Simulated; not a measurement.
# Cs₂HgBr₄: crystal structure

Cs₂HgBr₄, monoclinic, space group P2₁/m (No. 11); a = 7.530 Å, b = 7.851 Å, c = 10.482 Å and β = 110.5°. The picture shows the structure after relaxing cell and atoms with r²SCAN.

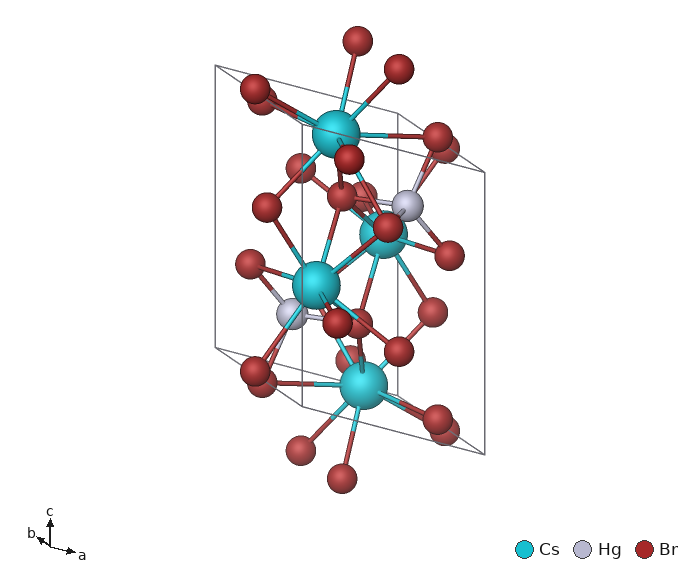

The frame is the conventional cell. Atoms beyond the cell are drawn where they complete the neighbours of those inside.

Of the 4 Cs atoms in the cell, 2 have eight Br neighbours, six at 3.66–3.76 Å and two at 4.03 Å. The other 2 have nine Br neighbours, 3.59–4.11 Å away. Each Hg has four Br neighbours, 2.61–2.67 Å away, at the corners of a tetrahedron. No two HgBr₄ tetrahedra have an atom in common. The bonds link all atoms into one three-dimensional net.

The conventional cell holds 2 formula units in 580.5 Å³, which makes a density of 4.50 g/cm³. The structure is taken as given: this run doesn't tell whether it is the form that the compound takes at room conditions.

Run time: 17 min on 4 threads of Arm Neoverse V2, shared host (cell relaxation, r2SCAN, Cs2HgBr4, 28 atoms, k-mesh 3×4×2, cutoff 500 eV).
